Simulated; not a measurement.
# Collinear magnetic orders of CmAs, part 2 of 2

Does CmAs prefer parallel or opposed moments?

Plane-wave spin-polarised DFT; first run at LDA; each input names its own settings.

So far, largest site moment (μB): step 2 (start 1: ferro +) 6.66.

In doubt: an open 5f shell, unless half filled, can sit in one of many states (steps 3, 4), so energies may not be the lowest and differences between runs may mislead.

## 3. Start 2: antiferro q=(0,1/2,1/2) +− (continued)

Level of this step: LDA; plane-wave spin-polarised DFT, collinear, default PAW files, self-consistent single point.

Site moment by atom:

```csv
atom,site moment (μB)
Cm1,6.61
Cm2,-6.61
As3,0.04
As4,-0.04
```

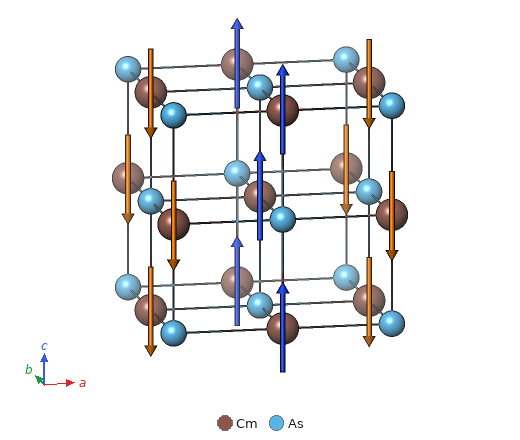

Site moment as arrows, the longest 6.61 μB. Up and down stand for the sign. Arrows give size and sign along the axis of quantisation, drawn up and down the page. The two directions have two colours. Some periodic images of atoms are drawn too.

The run ends antiferromagnetic, with moments up to 6.61 μB.

## 4. Run 3 (antiferro q=(0,0,1/2) +−)

A self-consistent run from these starting moments shows which magnetic state they lead to.

The cell is doubled to 4 atoms to hold this order.

This run holds the same structure in another cell (b 8.345 → 4.173 Å, c 7.227 → 8.345 Å, α 30.0 → 60.0°, β 54.7 → 60.0°).

Contents of input.yaml:

```yaml
crystal:
  lattice:
    - [0.0, 2.9505, 2.9505]
    - [2.9505, 0.0, 2.9505]
    - [5.901, 5.901, 0.0]
  atoms:
    - { symbol: Cm, position: [0.5, 0.5, 0.25], spin: 7.0 }
    - { symbol: Cm, position: [0.5, 0.5, 0.75], spin: -7.0 }
    - { symbol: As, position: [0.0, 0.0, 0.0] }
    - { symbol: As, position: [0.0, 0.0, 0.5] }
magnetization:
  spin_polarized: true
kpoints:
  mp_grid: { grid: [10, 10, 5] }
hamiltonian:
  xc: lda
scf:
  occupations: { method: fermi_dirac, width: 0.05 }
  lower_state_search: "off"
checkpoint:
  write: ground.run
  compress: false
  write_wavefunctions: false
  write_every: 100000
```

The run is started by

```
$ dft run input.yaml --threads 4 --pin off --max-ram 8192MiB --backend cpu --events-out ev --progress --plain --runs-dir out
```

Numbers of over 12 decimals in the logs are rounded to 6 here.

Log:

```text
[...]
Crystal: 4 atoms, lattice volume = 102.742 Å³
Basis set: ecut = 420 eV, 1973 PW (Γ)
Bands: 48, of which v1, the nominal top of the filled ones, is band 33 counted from 1 (32 counted from 0)
Symmetry: 12 space group operations
[...]
k-points: 58 of 500
[...]
Starting moments: Σ|m| = 14 μB on 2 of 4 sites
[...]
Absolute magnetization: 13.8929 μB (∫|ρ↑−ρ↓|, with the PAW one-centre terms)
[...]
Per-site moments (μB) at R_I (Å): [(6.620485, 1.217081), (-6.620485, 1.217081), (1.7515236569656158e-16, 1.217081), (-1.7085277783995645e-16, 1.217081)]
Free energy (F): -41115.803196 eV
[...]
Internal energy: -41115.798912 eV  (E = F + TS)
E sigma→0 (E₀):  -41115.801054 eV
Entropy (-TS):   -0.004284 eV (-1.071 meV/atom)
Fermi energy:    12.493580 eV
[...]
[key lines of the parts left out:]
SCF converged after 14 iterations
Magnetization: 0.0000 μB (33.0000 up, 33.0000 down)
```

It took 5.1 s on 4 threads of Intel Xeon Platinum 8488C (Sapphire Rapids), shared host; peak memory 0.79 GiB; 19 s of CPU time.

Site moment by atom:

```csv
atom,site moment (μB)
Cm1,6.62
Cm2,-6.62
As3,0.00
As4,0.00
```

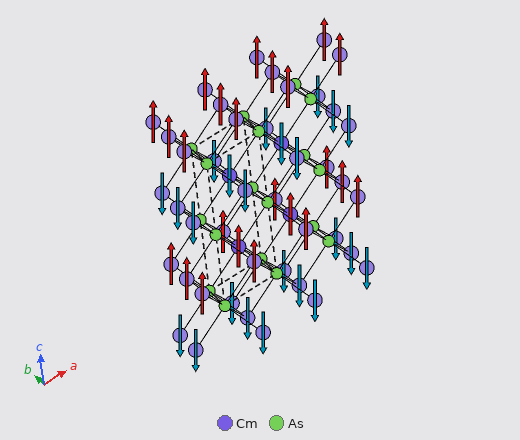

Site moment as arrows, the longest 6.62 μB. Up and down stand for the sign. Arrows give size and sign along the axis of quantisation, drawn up and down the page. The two directions have two colours. 2×1×1 cells are drawn. Some periodic images of atoms are drawn too.

The run ends antiferromagnetic, with moments up to 6.62 μB, 4.13 meV an atom above the first run in free energy.

## 5. Energies of the orders

Lowest of the starts tried; no proof of the ground state. Ranking, by row:

```csv
typed order,final state,order kept,energy over the lowest (meV an atom),energy (meV a magnetic atom),largest moment (μB),net moment (μB a cell),atoms
ferro +,ferromagnetic,yes,0,0,6.661,6.949,2
"antiferro q=(0,1/2,1/2) +-",antiferromagnetic,yes,0.037,0.073,6.611,0,4
"antiferro q=(0,0,1/2) +-",antiferromagnetic,yes,4.135,8.27,6.62,0,4
```

## 6. Against a Heisenberg model

Couplings from a run on the lowest state (constrained moments), the nearest shells, then any above a tenth of the largest J:

```csv
pair,distance (Å),mean J (meV),range within the shell (meV)
Cm–Cm,4.17,0.765,0
Cm–Cm,5.90,0.440,0
Cm–Cm,7.23,-0.197,0
Cm–Cm,8.35,0.110,0
Cm–Cm,9.33,-0.0454,0
Cm–Cm,10.22,0.0482,0
```

With E = −Σ J e·e over ordered pairs, summed pair by pair out to 11.04 Å, the orders cost (meV a magnetic atom):

```csv
typed order,self-consistent,from the couplings
ferro +,0.0,0.0
"antiferro q=(0,1/2,1/2) +-",0.1,2.4
"antiferro q=(0,0,1/2) +-",8.3,7.9
```

## 7. Summary of results

```yaml
lowest_state_found: ferromagnetic (typed ferro +)
largest_site_moment_in_that_state: 6.66 μB
net_moment_a_cell_in_that_state: 6.95 μB
next_state: antiferromagnetic, 0.0734 meV a magnetic atom higher
```

Of the runs that finished, the ferromagnetic state from the start «ferro +» lies lowest, with moments up to 6.66 μB, 0.073 meV a magnetic atom below the next, an antiferromagnetic state. The two lowest states lie so close that the mesh, the functional or spin–orbit coupling could swap them. The moments on Cm change by no more than 1 % between the orders, so they keep their size. A coupling run on the lowest state with moments reads a negative rotation (-9.0 meV a cell at q = (0.00, 0.00, 0.17) of its cell, a point of a coarse mesh), so another order, collinear or not, may lie lower; for orders in the ranking the self-consistent energies outweigh this reading. The couplings rank the orders as the self-consistent runs do; the largest miss is 2.33 meV, on an order at 0.0734 meV. The smearing matters: by the energies extrapolated to zero width, «antiferro q=(0,1/2,1/2) +−» would come first. These are free energies at a smearing of 0.05 eV; extrapolated to zero width the step to the next state is -0.335 meV a magnetic atom.

Caveats: Only free energies at a smearing of 0.05 eV are compared; with states at the Fermi level the differences shift at zero width. Only 3 distinct collinear end states were compared; further patterns, canted and longer-period orders are not in the ranking. The cell is a database entry; whether it is the phase that this substance takes at low temperature was not checked, so the results belong to this structure alone. The program's own search for lower states was off in the run that this rests on. Open f shells have many stationary orbital fillings and no spin–orbit coupling acts here, so the state need not be the lowest and spin-only moments miss the orbital part.

[Logs and program files are shortened in this print: banners, set-up blocks, solver, clock and traceback lines can be left out without a mark of their own.]

[Logs are printed without paths, hosts, clocks, repeated set-up lines and the standing remarks that a program may print on its own settings, such as how far it seeks lower states.]

[Hosts, paths, dates, database ids (printed as entryN), source tags and the programs' standing remarks are cut or masked in the printed files.]

[Where a cell is said to come from a database of computed structures, the database is the Materials Project.]
